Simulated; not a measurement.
# Fixed-spin-moment curve of TiO2

Aim: map the free energy of TiO2 against its total moment. A free run comes first, then runs with N↑ − N↓ held fixed. System: TiO2, its deposited structure (space group P4_2/mnm); the cell holds 6 atoms. Source: COD entry 9004142; the sample's temperature and pressure aren't taken into account.

Method: DFT PBE+U, PAW, plane waves, scalar-relativistic; U − J = 6.3 eV on Ti d.

## 1. The system as given

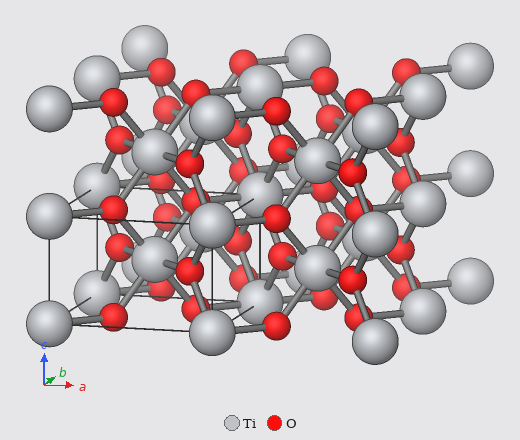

Start, viewed slightly off an axis; titanium light grey, oxygen red. 2×2×2 cells are drawn. Atoms on the faces are drawn again on the opposite ones.

Coordinates:

```cif
data_structure
_symmetry_space_group_name_H-M 'P 1'
_symmetry_Int_Tables_number 1
_cell_length_a 4.6030
_cell_length_b 4.6030
_cell_length_c 2.9660
_cell_angle_alpha 90.000
_cell_angle_beta 90.000
_cell_angle_gamma 90.000
_cell_volume 62.84
loop_
_atom_site_label
_atom_site_type_symbol
_atom_site_fract_x
_atom_site_fract_y
_atom_site_fract_z
_atom_site_occupancy
Ti1 Ti 0.00000 0.00000 0.00000 1
Ti2 Ti 0.50000 0.50000 0.50000 1
O1 O 0.30450 0.30450 0.00000 1
O2 O 0.19550 0.80450 0.50000 1
O3 O 0.69550 0.69550 0.00000 1
O4 O 0.80450 0.19550 0.50000 1
```

In tables a label like O6 counts atoms in the order of input.yaml; a structure file may count by element.

In a fixed run the two spins have Fermi levels of their own, and the moment is shared at the start among the d and f atoms with one sign. No search for lower states follows.

Site moments are integrals over atomic spheres and don't add up to the total.

## 2. Parallel moments, free total moment

input.yaml

```yaml
crystal:
  lattice:
    - [4.603, 0.0, 0.0]
    - [0.0, 4.603, 0.0]
    - [0.0, 0.0, 2.966]
  atoms:
    - { symbol: Ti, position: [0.0, 0.0, 0.0], spin: 1.0 }
    - { symbol: Ti, position: [0.5, 0.5, 0.5], spin: 1.0 }
    - { symbol: O, position: [0.3045, 0.3045, 0.0] }
    - { symbol: O, position: [0.1955, 0.8045, 0.5] }
    - { symbol: O, position: [0.6955, 0.6955, 0.0] }
    - { symbol: O, position: [0.8045, 0.1955, 0.5] }
magnetization:
  spin_polarized: true
hamiltonian:
  xc: pbe
  pseudopotentials: { kind: paw }
  hubbard: { sites: [{ species: Ti, l: d, u_eff: 6.3 }] }
basis:
  ecutwfc: 420
kpoints:
  mp_grid: { grid: [5, 5, 7] }
scf:
  occupations: { method: fermi_dirac, width: 0.05 }
  lower_state_search: "off"
output:
  forces: true
  stress: true
```

Started as:

```
> dft run input.yaml --threads 2 --pin off --max-ram 5120MiB --backend cpu --events-out ev --progress --plain --runs-dir out
```

What it wrote (excerpt; [...] marks lines left out):

```text
Ti: projections on atomic orbitals take those of the free atom [Ne] 3s2 3p6 3d2 4s2, of charge +0.00 (hamiltonian.pseudopotentials.projection_atoms); the dataset's partial waves leave at most 4.1e-7 of an orbital's norm unspanned inside its sphere
O: projections on atomic orbitals take those of the free atom [He] 2s2 2p4, of charge +0.00 (hamiltonian.pseudopotentials.projection_atoms); the dataset's partial waves leave at most 1.9e-8 of an orbital's norm unspanned inside its sphere
[...]
Pseudopotentials: kind: paw
Pseudopotential: Ti, paw, valence charge 12, recommended cutoff 420 eV (normal), Ti.paw
Pseudopotential: O, paw, valence charge 6, recommended cutoff 420 eV (normal), O.paw
Functional definition: PBE
[...]
Crystal: 6 atoms, lattice volume = 62.842 Å³
Basis set: ecut = 420 eV, 1217 PW (Γ), exchange–correlation on 64×64×40 points (8 copies of the dense FFT grid, shifted against one another)
Bands: 31, of which v1, the nominal top of the filled ones, is band 24 counted from 1 (23 counted from 0)
Symmetry: 16 space group operations
Space group: P42/mnm (ITA 136), of the structure as read, at distance tolerance 4.0e-5 Å
Magnetic group: BNS 136.495 (UNI 1155), of the structure as read, at distance tolerance 4.0e-5 Å
k-points: 24 of 175
[...]
Starting moments: Σ|m| = 2 μB on 2 of 6 sites
[...]
SCF iter   1: F=—  HF=-7267.466425 eV  |F-HF|=—  |Δ(HF+E_count)|=         —  Δρ=7.70e-2 (↑7.70e-2 ↓6.36e-2)  dr2=8.21e0  dr2_m=1.08e0  M=0.000 μB ∫|m|=0.771 μB  β_m=0.30  ethr=3.10e-3  ⟨swp⟩=5.5  Hψ=5917  notcnv=0
[...]
SCF iter  15: F=-7267.146333 eV  HF=-7267.146333 eV  |F-HF|=5.46e-12  |Δ(HF+E_count)|=   1.92e-9  Δρ=3.04e-7 (↑2.71e-7 ↓3.04e-7)  dr2=2.08e-10  dr2_m=2.55e-12  M=0.000 μB ∫|m|=0.000 μB  ethr=7.12e-12  ⟨swp⟩=1.0  Hψ=3781  notcnv=0
WARN: the starting moments were not kept: the SCF closed with an absolute magnetisation of 2.3e-6 μB, where they sum to 2 μB in size (2 sites). That is at most 0.1 of that sum. Measured as dr2_m measures the in/out step, that magnetisation stands 1.0e-12 eV from none, at or under the [...]
SCF converged after 15 iterations
Magnetization: 0.0000 μB (24.0000 up, 24.0000 down)
Absolute magnetization: 0.0000 μB (∫|ρ↑−ρ↓|, with the PAW one-centre terms)
Spin contamination: 0.0000 ħ² per cell (⟨S²⟩ above its minimum at these occupations)
Per-site moments (μB) at R_I (Å): [(-2.043826585021686e-7, 0.8061056831746634), (-2.043826584833482e-7, 0.8061056831746634), (2.148382162526739e-7, 0.8061056831746634), (2.1483821621796026e-7, 0.8061056831746634), (2.14838216228101e-7, 0.8061056831746634), (2.1483821620718603e-7, [...]
Free energy (F): -7267.146333 eV
[...]
E sigma→0 (E₀):  -7267.146333 eV
Fermi energy:    10.891200 eV
[...]
--- Forces (eV/Å), atoms counted from 1 ---
  atom   1  Ti     0.00000000    -0.00000000     0.00000000
  atom   2  Ti     0.00000000     0.00000000     0.00000000
  atom   3  O      0.00458559     0.00458559     0.00000000
  atom   4  O     -0.00458559     0.00458559     0.00000000
  atom   5  O     -0.00458559    -0.00458559     0.00000000
  atom   6  O      0.00458559    -0.00458559     0.00000000
[...]
--- Stress (GPa, compression-positive) ---
        7.336860       0.000000       0.000000
        0.000000       7.336860       0.000000
        0.000000       0.000000      13.351023
  P = ⅓ Tr σ = 9.3416 GPa (93.416 kbar)
Occupation matrices written to <dir>
```

It took 5.5 s on 2 threads of Arm Neoverse V1, shared host; peak memory 0.41 GiB.

Moments: Ti1 0.00, Ti2 0.00 μB; total 0.00 μB per cell.

## 3. Total moment fixed at 0 μB

input.yaml: that of step 2 with these lines changed.

```diff
@@ -6,4 +6,4 @@
   atoms:
-    - { symbol: Ti, position: [0.0, 0.0, 0.0], spin: 1.0 }
-    - { symbol: Ti, position: [0.5, 0.5, 0.5], spin: 1.0 }
+    - { symbol: Ti, position: [0.0, 0.0, 0.0] }
+    - { symbol: Ti, position: [0.5, 0.5, 0.5] }
     - { symbol: O, position: [0.3045, 0.3045, 0.0] }
@@ -14,2 +14,4 @@
   spin_polarized: true
+  initial_magnetization: 0
+  spin_locking: { lock_magnetization: hard }
 hamiltonian:
@@ -25,2 +27,3 @@
   lower_state_search: "off"
+  max_iter: 150
 output:
```

Started as:

```
> dft run input.yaml --threads 2 --pin off --max-ram 5120MiB --backend cpu --events-out ev --progress --plain --runs-dir out
```

What it wrote (excerpt; [...] marks lines left out):

```text
Warning: output.stress: scf.convergence.dr2_threshold = 1e-7 eV (the SCF's general default) is looser than the 6e-10 eV advised for a printed stress (1e-10 eV for each atom of the cell: 6). What an SCF threshold leaves in a stress goes as its square root, and in the free energy as the [...]
[... 13 lines as in an earlier run ...]
Bands: 30, of which v1, the nominal top of the filled ones, is band 24 counted from 1 (23 counted from 0)
[... 11 lines as in an earlier run ...]
SCF iter   1: F=—  HF=-7268.293194 eV  |F-HF|=—  |Δ(HF+E_count)|=         —  Δρ=5.70e-2 (↑5.70e-2 ↓5.70e-2)  dr2=8.59e0  dr2_m=0.00e0  M=0.000 μB ∫|m|=0.000 μB  β_m=0.30  ethr=3.10e-3  ⟨swp⟩=5.0  Hψ=2882  notcnv=0
[...]
[... 1 line as in an earlier run ...]
[...]
SCF iter   9: F=-7267.146333 eV  HF=-7267.146333 eV  |F-HF|=1.22e-8  |Δ(HF+E_count)|=   1.69e-8  Δρ=3.65e-6 (↑3.65e-6 ↓3.65e-6)  dr2=3.88e-8  dr2_m=0.00e0  M=0.000 μB ∫|m|=0.000 μB  ethr=2.08e-10  ⟨swp⟩=2.6  Hψ=2715  notcnv=0
[...]
SCF converged after 9 iterations
[...]
Magnetization: 0.0000 μB (24.0000 up, 24.0000 down)
Absolute magnetization: 0.0000 μB (∫|ρ↑−ρ↓|)
Spin contamination: 0.0000 ħ² per cell (⟨S²⟩ above its minimum at these occupations)
Per-site moments (μB) at R_I (Å): [(0.0, 0.8061056831746634), (0.0, 0.8061056831746634), (0.0, 0.8061056831746634), (0.0, 0.8061056831746634), (0.0, 0.8061056831746634), (0.0, 0.8061056831746634)]
Free energy (F): -7267.146333 eV
[...]
E sigma→0 (E₀):  -7267.146333 eV
Fermi energy:    10.891184 (↑ 10.891184, ↓ 10.891184) eV
[...]
--- Forces (eV/Å), atoms counted from 1 ---
  atom   1  Ti     0.00000000    -0.00000000     0.00000000
  atom   2  Ti     0.00000000     0.00000000     0.00000000
  atom   3  O      0.00461368     0.00461368     0.00000000
  atom   4  O     -0.00461368     0.00461368     0.00000000
  atom   5  O     -0.00461368    -0.00461368     0.00000000
  atom   6  O      0.00461368    -0.00461368     0.00000000
[...]
--- Stress (GPa, compression-positive) ---
        7.337008       0.000000       0.000000
        0.000000       7.337008       0.000000
        0.000000       0.000000      13.350697
  P = ⅓ Tr σ = 9.3416 GPa (93.416 kbar)
Occupation matrices written to <dir>
```

It took 2.5 s on 2 threads of Arm Neoverse V1, shared host; peak memory 0.4 GiB.

Moments: Ti1 0.00, Ti2 0.00 μB; total 0.00 μB per cell; the free energy is that of step 2 within 0.5 meV.

## 4. Total moment fixed at 4 μB

input.yaml: that of step 3 with these lines changed.

```diff
@@ -6,4 +6,4 @@
   atoms:
-    - { symbol: Ti, position: [0.0, 0.0, 0.0] }
-    - { symbol: Ti, position: [0.5, 0.5, 0.5] }
+    - { symbol: Ti, position: [0.0, 0.0, 0.0], spin: 2.0 }
+    - { symbol: Ti, position: [0.5, 0.5, 0.5], spin: 2.0 }
     - { symbol: O, position: [0.3045, 0.3045, 0.0] }
@@ -14,3 +14,3 @@
   spin_polarized: true
-  initial_magnetization: 0
+  initial_magnetization: 4
   spin_locking: { lock_magnetization: hard }
```

Started as:

```
> dft run input.yaml --threads 2 --pin off --max-ram 5120MiB --backend cpu --events-out ev --progress --plain --runs-dir out
```

What it wrote (excerpt; [...] marks lines left out):

```text
[... 14 lines as in an earlier run ...]
Bands: 32, of which v1, the nominal top of the filled ones, is band 24 counted from 1 (23 counted from 0)
[... 10 lines as in an earlier run ...]
Starting moments: Σ|m| = 4 μB on 2 of 6 sites
[... 2 lines as in an earlier run ...]
SCF iter   1: F=—  HF=-7258.576393 eV  |F-HF|=—  |Δ(HF+E_count)|=         —  Δρ=8.09e-2 (↑3.73e-2 ↓8.09e-2)  dr2=3.42e0  dr2_m=1.41e0  M=4.000 μB ∫|m|=4.026 μB  β_m=0.30  ethr=3.10e-3  ⟨swp⟩=5.9  Hψ=6046  notcnv=0
[...]
spin=Collinear: Kerker preconditioning applied to the charge; magnetization (m = ρ↑ − ρ↓) channel mixes plain (no charge-response kernel on spin).
[...]
Free energy (F): -7259.880324 eV
[...]
E sigma→0 (E₀):  -7259.847690 eV
Entropy (-TS):   -0.065269 eV (-10.878 meV/atom)
Fermi energy:    10.102533 (↑ 12.061390, ↓ 8.143676) eV
[... 17 lines left out: energy terms ...]
--- Forces (eV/Å), atoms counted from 1 ---
  atom   1  Ti     0.00000000    -0.00000000     0.00000000
  atom   2  Ti     0.00000000     0.00000000     0.00000000
  atom   3  O     -1.28201066    -1.28201066     0.00000000
  atom   4  O      1.28201066    -1.28201066     0.00000000
  atom   5  O      1.28201066     1.28201066     0.00000000
  atom   6  O     -1.28201066     1.28201066     0.00000000
[...]
--- Stress (GPa, compression-positive) ---
       33.879581       0.000000       0.000000
        0.000000      33.879581       0.000000
        0.000000       0.000000      45.287212
  P = ⅓ Tr σ = 37.6821 GPa (376.821 kbar)
Occupation matrices written to <dir>
```

Caution: the run may have ended on a state that is not the lowest.

Wall time 5.8 s (2 threads of Arm Neoverse V1, shared host); peak memory 0.41 GiB.

Moments: Ti1 0.73, Ti2 0.73, O3 0.40, O4 0.40, O5 0.40, O6 0.40 μB; total 4.00 μB per cell; the free energy is 7266 meV per cell above that of step 2.

## 5. Total moment fixed at 2 μB

input.yaml: that of step 4 with these lines changed.

```diff
@@ -6,4 +6,4 @@
   atoms:
-    - { symbol: Ti, position: [0.0, 0.0, 0.0], spin: 2.0 }
-    - { symbol: Ti, position: [0.5, 0.5, 0.5], spin: 2.0 }
+    - { symbol: Ti, position: [0.0, 0.0, 0.0], spin: 1.0 }
+    - { symbol: Ti, position: [0.5, 0.5, 0.5], spin: 1.0 }
     - { symbol: O, position: [0.3045, 0.3045, 0.0] }
@@ -14,3 +14,3 @@
   spin_polarized: true
-  initial_magnetization: 4
+  initial_magnetization: 2
   spin_locking: { lock_magnetization: hard }
```

Started as:

```
> dft run input.yaml --threads 2 --pin off --max-ram 5120MiB --backend cpu --events-out ev --progress --plain --runs-dir out
```

What it wrote (excerpt; [...] marks lines left out):

```text
[... 25 lines as in an earlier run ...]
Starting moments: Σ|m| = 2 μB on 2 of 6 sites
[... 2 lines as in an earlier run ...]
SCF iter   1: F=—  HF=-7263.636376 eV  |F-HF|=—  |Δ(HF+E_count)|=         —  Δρ=4.71e-2 (↑4.71e-2 ↓4.26e-2)  dr2=3.01e0  dr2_m=3.92e-1  M=2.000 μB ∫|m|=2.030 μB  β_m=0.30  ethr=3.10e-3  ⟨swp⟩=5.5  Hψ=5917  notcnv=0
[...]
[... 1 line as in an earlier run ...]
[...]
SCF iter  12: F=-7264.215694 eV  HF=-7264.215694 eV  |F-HF|=1.30e-8  |Δ(HF+E_count)|=   3.34e-8  Δρ=4.21e-6 (↑4.21e-6 ↓1.65e-6)  dr2=1.52e-8  dr2_m=1.79e-9  M=2.000 μB ∫|m|=2.013 μB  ethr=1.01e-10  ⟨swp⟩=2.0  Hψ=4728  notcnv=0
the last iteration of the SCF fills more bands at one k-point than at another: 24 at σ=↑ k=3 and 26 at σ=↑ k=0; 20 at σ=↓ k=0 and 24 at σ=↓ k=3 (a band counts as filled where it holds over half of its capacity, the bands of one level by their mean; [...]
Free energy (F): -7264.215694 eV
[...]
E sigma→0 (E₀):  -7264.198424 eV
Entropy (-TS):   -0.034541 eV (-5.757 meV/atom)
Fermi energy:    9.965166 (↑ 11.337084, ↓ 8.593248) eV
[... 17 lines left out: energy terms ...]
--- Forces (eV/Å), atoms counted from 1 ---
  atom   1  Ti     0.00000000    -0.00000000     0.00000000
  atom   2  Ti     0.00000000     0.00000000     0.00000000
  atom   3  O     -0.84093360    -0.84093360     0.00000000
  atom   4  O      0.84093360    -0.84093360     0.00000000
  atom   5  O      0.84093360     0.84093360     0.00000000
  atom   6  O     -0.84093360     0.84093360     0.00000000
[...]
--- Stress (GPa, compression-positive) ---
       20.447189       0.000000       0.000000
        0.000000      20.447189       0.000000
        0.000000       0.000000      27.150050
  P = ⅓ Tr σ = 22.6815 GPa (226.815 kbar)
Occupation matrices written to <dir>
```

Run time: 4.9 s. Hardware: 2 threads of Arm Neoverse V1, shared host; peak memory 0.41 GiB.

Moments: Ti1 0.37, Ti2 0.37, O3 0.21, O4 0.21, O5 0.21, O6 0.21 μB; total 2.00 μB per cell; the free energy is 2931 meV per cell above that of step 2.

## 6. Parallel moments scaled by 0.1, free total moment

input.yaml: that of step 5 with these lines changed.

```diff
@@ -6,4 +6,4 @@
   atoms:
-    - { symbol: Ti, position: [0.0, 0.0, 0.0], spin: 1.0 }
-    - { symbol: Ti, position: [0.5, 0.5, 0.5], spin: 1.0 }
+    - { symbol: Ti, position: [0.0, 0.0, 0.0], spin: 0.1 }
+    - { symbol: Ti, position: [0.5, 0.5, 0.5], spin: 0.1 }
     - { symbol: O, position: [0.3045, 0.3045, 0.0] }
@@ -14,4 +14,2 @@
   spin_polarized: true
-  initial_magnetization: 2
-  spin_locking: { lock_magnetization: hard }
 hamiltonian:
@@ -27,3 +25,2 @@
   lower_state_search: "off"
-  max_iter: 150
 output:
```

Started as:

```
> dft run input.yaml --threads 2 --pin off --max-ram 5120MiB --backend cpu --events-out ev --progress --plain --runs-dir out
```

What it wrote (excerpt; [...] marks lines left out):

```text
[... 24 lines as in an earlier run ...]
Starting moments: Σ|m| = 0.2 μB on 2 of 6 sites
[... 2 lines as in an earlier run ...]
SCF iter   1: F=—  HF=-7268.284838 eV  |F-HF|=—  |Δ(HF+E_count)|=         —  Δρ=5.80e-2 (↑5.80e-2 ↓5.62e-2)  dr2=8.59e0  dr2_m=1.08e-2  M=0.000 μB ∫|m|=0.076 μB  β_m=0.30  ethr=3.10e-3  ⟨swp⟩=5.5  Hψ=5936  notcnv=0
[...]
[... 1 line as in an earlier run ...]
[...]
spin-set hold released at iteration 7 (site moments contracting): the magnetisation degrees of freedom join the quasi-Newton model from the next iteration; the mixer history was flushed
[...]
SCF iter  15: F=-7267.146333 eV  HF=-7267.146333 eV  |F-HF|=1.86e-10  |Δ(HF+E_count)|=   1.44e-9  Δρ=4.32e-7 (↑4.32e-7 ↓3.30e-7)  dr2=3.51e-10  dr2_m=2.38e-12  M=0.000 μB ∫|m|=0.000 μB  ethr=2.33e-12  ⟨swp⟩=1.0  Hψ=4171  notcnv=0
[...]
WARN: the starting moments were not kept: the SCF closed with an absolute magnetisation of 3.7e-6 μB, where they sum to 0.2 μB in size (2 sites). That is at most 0.1 of that sum. Measured as dr2_m measures the in/out step, that magnetisation stands 2.7e-12 eV from none, at or under the [...]
Absolute magnetization: 0.0000 μB (∫|ρ↑−ρ↓|, with the PAW one-centre terms)
Spin contamination: 0.0000 ħ² per cell (⟨S²⟩ above its minimum at these occupations)
Per-site moments (μB) at R_I (Å): [(6.126096784388024e-7, 0.8061056831746634), (6.126096784962287e-7, 0.8061056831746634), (-4.4793138637365086e-7, 0.8061056831746634), (-4.479313864321556e-7, 0.8061056831746634), (-4.479313864372793e-7, 0.8061056831746634), (-4.4793138641004406e-7, [...]
Free energy (F): -7267.146333 eV
[...]
E sigma→0 (E₀):  -7267.146333 eV
Fermi energy:    10.891199 eV
[...]
--- Forces (eV/Å), atoms counted from 1 ---
  atom   1  Ti     0.00000000    -0.00000000     0.00000000
  atom   2  Ti     0.00000000     0.00000000     0.00000000
  atom   3  O      0.00458621     0.00458621     0.00000000
  atom   4  O     -0.00458621     0.00458621     0.00000000
  atom   5  O     -0.00458621    -0.00458621     0.00000000
  atom   6  O      0.00458621    -0.00458621     0.00000000
[...]
--- Stress (GPa, compression-positive) ---
        7.336869       0.000000       0.000000
        0.000000       7.336869       0.000000
        0.000000       0.000000      13.351036
  P = ⅓ Tr σ = 9.3416 GPa (93.416 kbar)
Occupation matrices written to <dir>
```

Run time: 5.6 s. Hardware: 2 threads of Arm Neoverse V1, shared host; peak memory 0.41 GiB.

Site moments Ti1 0.00, Ti2 0.00 μB, total 0.00 μB; the free energy is that of step 2 within 0.5 meV.

## 7. Energy against moment

```tsv
M (μB/cell)	above lowest (meV/cell)	moments of Ti1 Ti2 O3 O4 O5 O6 (μB)	pressure (GPa)
0.00	0	0.00 0.00 0.00 0.00 0.00 0.00	9.3
2.00	2931	0.37 0.37 0.21 0.21 0.21 0.21	22.7
4.00	7266	0.73 0.73 0.40 0.40 0.40 0.40	37.7
```

The 5 runs of this session took 24 s in all, from 2.5 s to 5.8 s each.

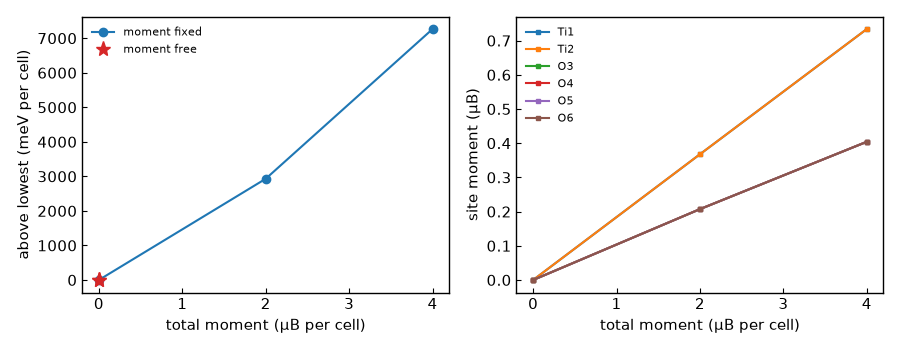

Free energy (left) and site moments (right) against the fixed total moment.

## 8. What came out

| quantity | value |
| --- | --- |
| lowest fixed-moment run | M = 0.00 μB, 0 meV above the lowest run |
| free runs end at | 0.00 μB (0 meV), 0.00 μB (0 meV) |
| cost of M = 0 (from this start; opposed moments can cost less) | 0 meV per cell |
| cost of the largest M | 7266 meV per cell at 4.00 μB |

**Reading.** The curve is lowest at its point M = 0.00 μB. The free SCF ends at 0.00 μB, and no fixed run lies below it. The run at M = 4.00 μB reads as a saddle point, so a lower state may exist at that moment.
